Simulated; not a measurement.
Consider SrCoO3 (Pm-3m).

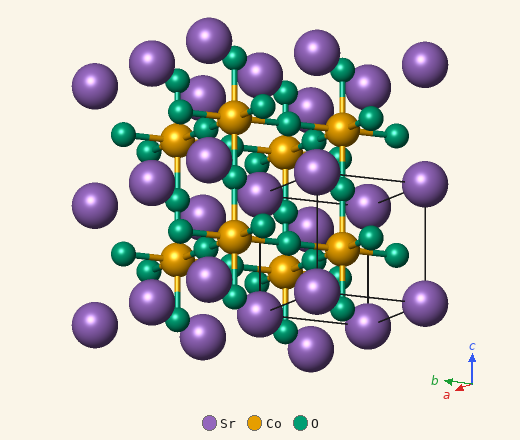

The structure (strontium purple, cobalt orange, oxygen teal). 2×2×2 cells are drawn. Some periodic images of atoms are drawn too.

Symmetry: Pm-3m, No. 221, cubic system. Conventional cell: a = 3.829 Å, b = 3.829 Å, c = 3.829 Å, α = 90.00°, β = 90.00°, γ = 90.00°. Nearest to Sr lie 12 O at 2.71 Å. Nearest to Co lie 6 O at 1.91 Å. Nearest to O lie 2 Co at 1.91 Å and 4 Sr at 2.71 Å. Farther neighbours and most contacts between anions are not listed.

```yaml
crystal:
  lattice:
    - [0.00000, 0.00000, -3.82890]
    - [0.00000, -3.82890, 0.00000]
    - [-3.82890, 0.00000, 0.00000]
  atoms:
    - { symbol: Sr, position: [0.00000, 0.00000, 0.00000] }
    - { symbol: Co, position: [0.50000, 0.50000, 0.50000] }
    - { symbol: O, position: [0.50000, 0.50000, 0.00000] }
    - { symbol: O, position: [0.00000, 0.50000, 0.50000] }
    - { symbol: O, position: [0.50000, 0.00000, 0.50000] }
```

The cell and positions come from the Crystallography Open Database and are kept as given unless a step says otherwise. The program's search for lower electronic states was switched off, so nothing shows that the state found is the lowest. PAW set soft_2, made with PBE.

A constrained-RPA run (non-magnetic LDA; Co d + anion p, bands v12 to c2, 4×4×4 mesh, medium accuracy) builds 14 functions on bands 10 eV wide, with 23.0 electrons in the window. The bare on-site interaction is 26.0 eV and the bare J 0.92 eV.

**Question.** Estimate U, U′ and J.

On the Co d shell, U = 11.42 eV (44 % of the bare value), U′ = 9.87 eV, J = 0.78 eV.

The parent state is non-magnetic and the interaction static (zero frequency); U depends on the window and the orbitals, so it belongs to this model alone. A window that holds the anion p bands defines a model with explicit ligands; its U belongs to that model and is not the U of DFT+U.

Cost of the run (SCF and constrained RPA, LDA, SrCoO3, 5 atoms, k-mesh 6×6×6, cutoff 420 eV, screening k-mesh 4×4×4): 2.4 min of wall time on 4 threads of Intel Xeon Platinum 8259CL at 2.50GHz (Skylake/Cascade Lake), shared host.

[Paths, hosts, dates, memory and timing lines, banners, echoed tables and standing remarks are left out of the program output.]

[Logs are printed without paths, hosts, clocks, repeated set-up lines and the standing remarks that a program may print on its own settings, such as how far it seeks lower states.]

[Runs of the session that timed out or met a known fault of the program may be left out.]

[Hosts, paths, dates, database ids (printed as entryN), source tags and the programs' standing remarks are cut or masked in the printed files.]
